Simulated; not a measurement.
## Run report: SiC, single-point calculation

SiC (P6₃mc, 12 atoms in the cell), computed with DFT PBE, scalar-relativistic, plane waves, PAW, no spin polarisation.

The structure derives from a Materials Project entry. It belongs to a series of runs on one base structure; here: structure listed in a database for this formula (P6_3mc, No. 186). Figures and captions count atoms from 1; the log counts them from 0 in places.

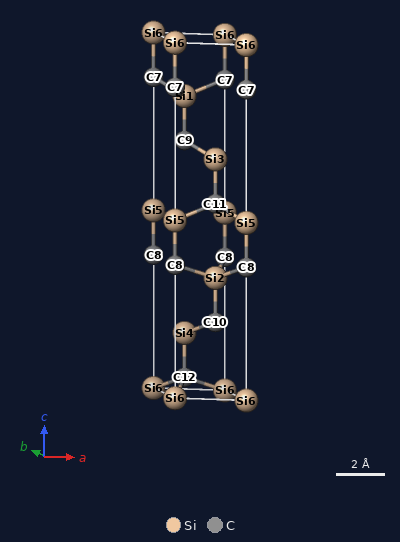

*The structure as given in the input (ball-and-stick view of the cell of the calculation, seen slightly off an axis; atoms are numbered from 1 in the order of the input).*

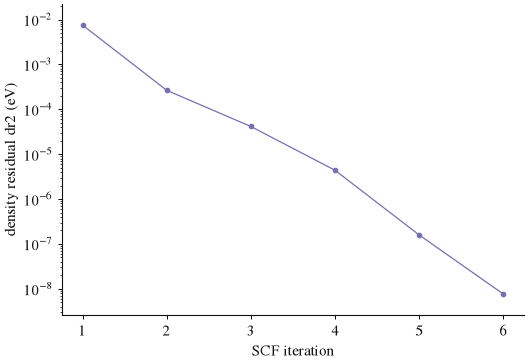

*Convergence of the self-consistent field: density residual dr2 against the SCF iteration.*

The residual falls at every step.

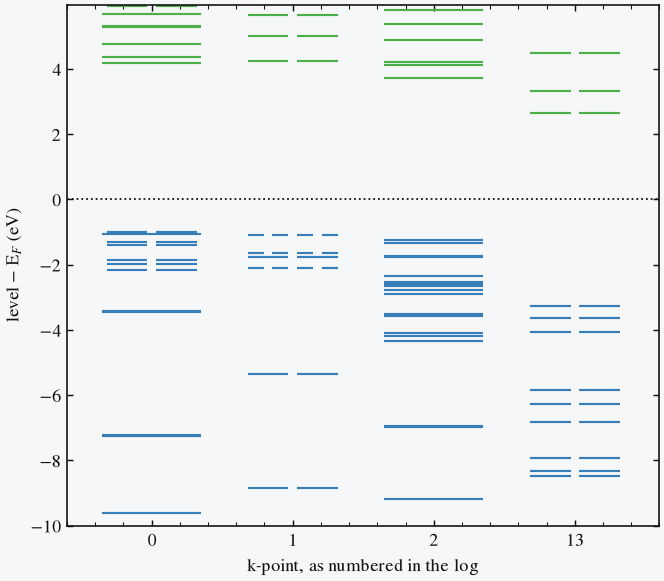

*Kohn–Sham levels near the Fermi level (dotted) at the few k-points that the log prints; levels within 0.02 eV of each other stand side by side.*

Among these points the highest filled and lowest empty levels are 3.67 eV apart; the gap on the full mesh, 2.02 eV, has an edge at a point that isn't printed.

These pictures come from the run below.

## Input
```yaml
crystal:
  lattice:
    - [3.0766210102, 0.0, 0.0]
    - [-1.5383105051, 2.6644319527, 0.0]
    - [0.0, 0.0, 15.09808432]
  atoms:
    - { symbol: Si, position: [0.33333333, 0.66666667, 0.83298615] }
    - { symbol: Si, position: [0.66666667, 0.33333333, 0.33298615] }
    - { symbol: Si, position: [0.66666667, 0.33333333, 0.6665006] }
    - { symbol: Si, position: [0.33333333, 0.66666667, 0.1665006] }
    - { symbol: Si, position: [0.0, 0.0, 0.49972942] }
    - { symbol: Si, position: [0.0, 0.0, 0.99972942] }
    - { symbol: C, position: [0.0, 0.0, 0.87436641] }
    - { symbol: C, position: [0.0, 0.0, 0.37436641] }
    - { symbol: C, position: [0.33333333, 0.66666667, 0.70799678] }
    - { symbol: C, position: [0.66666667, 0.33333333, 0.20799678] }
    - { symbol: C, position: [0.66666667, 0.33333333, 0.54152164] }
    - { symbol: C, position: [0.33333333, 0.66666667, 0.04152164] }
basis:
  ecutwfc: 420
kpoints:
  mp_grid: { grid: [6, 6, 2] }
hamiltonian:
  xc: pbe
scf:
  occupations: { method: gaussian, width: 0.1 }
  lower_state_search: "off"
output:
  forces: true
  stress: true
  eigenvalues: true
```

Launch command:
```bash
dft run input.yaml --threads 1 --pin off --max-ram 2560MiB --backend cpu --events-out ev --progress --plain --runs-dir out
```

## Output
```
Engine: dft, aarch64-unknown-linux-gnu
Pseudopotentials: kind: paw
Pseudopotential: Si, paw, valence charge 4, recommended cutoff 420 eV (normal), Si.paw
Pseudopotential: C, paw, valence charge 4, recommended cutoff 420 eV (normal), C.paw
Functional definition: PBE
  parameter kappa = 0.804
  parameter beta = 0.06672455060314922
  exchange = pbe_x(kappa = kappa, mu = beta*pi^2/3)
  correlation = pbe_c(beta = beta)
Crystal: 12 atoms, lattice volume = 123.766 Å³
Basis set: ecut = 420 eV, 2415 PW (Γ), exchange–correlation on 48×48×216 points (8 copies of the dense FFT grid, shifted against one another)
Bands: 36, of which v1, the nominal top of the filled ones, is band 24 counted from 1 (23 counted from 0)
Symmetry: 12 space group operations
Space group: P63mc (ITA 186), of the structure as read, at distance tolerance 5.0e-5 Å
k-points: 14 of 72
Non-local potential: Si, projectors of the file, l = 0: 2, l = 1: 2, l = 2: 2
Non-local potential: C, projectors of the file, l = 0: 2, l = 1: 2, l = 2: 1
PAW form: soft (Blöchl's): semilocal exchange-correlation on the pseudo side does not see the compensation charge
PAW one-centre angular grid: Si, 110 points (default); XC on 64 Gauss nodes
PAW one-centre angular grid: C, 110 points (default); XC on 64 Gauss nodes
Initial density: superposition of atomic densities (neutral atoms: chi_scale 0, normalization atom), corrected by the library's trained network
Initial wavefunctions: pseudopotential atomic-orbital guess
Functional: x = pbe(κ = 0.804, μ = 0.2195149727645171), c = pbe(β = 0.06672455060314922)
SCF iter   1: F=—  HF=-5322.910001 eV  |F-HF|=—  |Δ(HF+E_count)|=         —  Δρ=2.46e-3  dr2=7.50e-3  ethr=1.77e-3  ⟨swp⟩=6.9  Hψ=2643  notcnv=0  defer=8
preconditioner: auto → none  [insulator: Δε(μ)=2.000 eV  Ē_g=11.973 eV  σ=0.100 eV  W_gap=1.00  n_scr=10 (ndim 8)  ℏωp=23.1 eV  f_vac=0.000  D(μ)=0.00/eV (n_scr^D=0)  ε∞_Penn≈4.7]
SCF iter   2: F=—  HF=-5322.910097 eV  |F-HF|=—  |Δ(HF+E_count)|=   9.55e-5  Δρ=7.21e-4  dr2=2.65e-4  ethr=1.56e-5  ⟨swp⟩=2.3  Hψ=930  notcnv=0  defer=8
SCF iter   3: F=—  HF=-5322.910404 eV  |F-HF|=—  |Δ(HF+E_count)|=   3.08e-4  Δρ=2.96e-4  dr2=4.14e-5  ethr=5.53e-7  ⟨swp⟩=2.4  Hψ=760  notcnv=0
automatic band count: iteration 3 solves 33 bands in place of 36: the levels show a gap, and the empty bands left out lie too high to hold charge; the band table lists the bands solved (type scf.n_extra_bands for more)
SCF iter   4: F=—  HF=-5322.910470 eV  |F-HF|=—  |Δ(HF+E_count)|=   6.54e-5  Δρ=3.92e-5  dr2=4.39e-6  ethr=8.63e-8  ⟨swp⟩=2.0  Hψ=732  notcnv=0
SCF iter   5: F=—  HF=-5322.910470 eV  |F-HF|=—  |Δ(HF+E_count)|=   1.40e-7  Δρ=1.38e-5  dr2=1.59e-7  ethr=9.14e-9  ⟨swp⟩=2.1  Hψ=651  notcnv=0
SCF iter   6: F=-5322.910470 eV  HF=-5322.910470 eV  |F-HF|=3.41e-9  |Δ(HF+E_count)|=   2.56e-7  Δρ=2.83e-6  dr2=7.69e-9  ethr=2.08e-10  ⟨swp⟩=8.8  Hψ=2134  notcnv=0
SCF 1 converged in 6 iterations: F = -5322.910470 eV  dr2 = 7.69e-9
  greatest PAW one-centre occupation: 0.646 electrons in one spin orbital (limit 2), on the C atom at site 7 (counted from 0), in its partial waves of l = 0
SCF converged after 6 iterations
Free energy (F): -5322.910470 eV
Harris-Foulkes:  -5322.910470 eV  (|F-HF|=3.41e-9)
Internal energy: -5322.910470 eV  (E = F + TS)
E sigma→0 (E₀):  -5322.910470 eV
Fermi energy:    10.579397 eV
--- Per-component energies (eV) ---
  E_band       = 173.775886
  E_kinetic    = 815.558804
  E_local      = -627.112980  (includes V_loc(G=0)·N_el)
  E_nonlocal   = 311.225796
  E_hartree    = 193.113064
  E_xc         = -633.409256
  E_vxc        = -656.733982  (∫ρ·V_xc dr)
  E_paw        = -3672.637909  (= ΣΔE_a)
  E_vpaw       = -55.387791  (= ΣTr[D̂ρ^β])
  E_aug_tail   = 0.000083  (compensation charges beyond the density's cutoff)
  E_ewald      = -1709.648071
  E_smearing   = -0.000000  (= −TS)
  E_closure    = 0.000000  (closes the sum)
  Σ components = -5322.910470   (vs F -5322.910470, Δ=0.00e0)
--- Forces (eV/Å), atoms counted from 1 ---
  atom   1  Si     0.00000000    -0.00000000     0.00733038
  atom   2  Si     0.00000000     0.00000000     0.00733038
  atom   3  Si    -0.00000000    -0.00000000     0.00526464
  atom   4  Si    -0.00000000     0.00000000     0.00526464
  atom   5  Si    -0.00000000    -0.00000000    -0.00462135
  atom   6  Si     0.00000000     0.00000000    -0.00462135
  atom   7  C      0.00000000     0.00000000     0.00075956
  atom   8  C     -0.00000000    -0.00000000     0.00075956
  atom   9  C      0.00000000     0.00000000    -0.00353409
  atom  10  C     -0.00000000    -0.00000000    -0.00353409
  atom  11  C      0.00000000     0.00000000    -0.00522546
  atom  12  C      0.00000000    -0.00000000    -0.00522546
  max |Σ_I F_I| component: 5.26e-5 eV/Å
--- Stress (GPa, compression-positive) ---
        4.016246       0.000000      -0.000000
        0.000000       4.016246      -0.000000
       -0.000000       0.000000       3.765887
  P = ⅓ Tr σ = 3.9328 GPa (39.328 kbar)
--- Band table (eV; the first three rows and the last of 14) ---
  k-point 0: bands = ["-5.9145", "-5.3921", "-5.3556", "-3.8582", "-3.8283", "-2.3366", "0.9629", "3.3133", "3.3529", "7.1368", "7.1650", "8.4221", "8.4221", "8.6090", "8.6090", "8.7179", "8.7179", "9.1857", "9.1857", "9.2674", "9.2674", "9.5325", "9.5688", "9.5688", "14.7689", "14.9385", "15.3489", "15.8579", "15.8892", "16.2585", "16.5028", "16.5028", "16.7357"]
  k-point 1: bands = ["-5.7785", "-5.7785", "-4.7157", "-4.7157", "-2.8820", "-2.8820", "1.7278", "1.7278", "5.2222", "5.2222", "8.4813", "8.4813", "8.4813", "8.4813", "8.8019", "8.8019", "8.9311", "8.9311", "8.9311", "8.9311", "9.4730", "9.4730", "9.4730", "9.4730", "14.8355", "14.8355", "15.5803", "15.5803", "16.2474", "16.2474", "16.5964", "16.5964", "16.5964"]
  k-point 2: bands = ["-5.4335", "-4.9188", "-4.8805", "-3.4103", "-3.3796", "-1.9387", "1.3967", "3.5871", "3.6265", "6.2446", "6.3962", "6.4945", "7.0059", "7.0597", "7.6752", "7.7927", "7.9392", "7.9879", "8.0415", "8.2419", "8.8048", "8.8457", "9.2282", "9.3333", "14.3034", "14.6882", "14.7820", "15.4640", "15.9489", "16.3717", "16.7322", "16.8589", "17.0752"]
  k-point 13: bands = ["-1.3628", "-1.3628", "-1.2287", "-1.2287", "-1.1880", "-1.1880", "2.1010", "2.1010", "2.2656", "2.2656", "2.6614", "2.6614", "3.7682", "3.7682", "4.3055", "4.3055", "4.7210", "4.7210", "6.5144", "6.5144", "6.9283", "6.9283", "7.3060", "7.3060", "13.2381", "13.2381", "13.9159", "13.9159", "15.0552", "15.0552", "16.9353", "16.9354", "18.1773"]
```

## Key numbers

| quantity | value |
| --- | --- |
| outcome | converged |
| space group (tolerance 0.01 Å) | P6₃mc (186) |
| electrons treated | 48 |
| free energy | −5322.9105 eV |
| Fermi energy | 10.579 eV |
| gap on the k-point mesh | 2.02 eV |
| pressure | 3.93 GPa |
| largest force (length of the vector) | 0.007 eV/Å |
| hardware | 1 thread of Arm Neoverse V1, 24 GiB of memory available, shared host |
| wall time | 5.2 s |
| peak memory | 0.32 GiB |
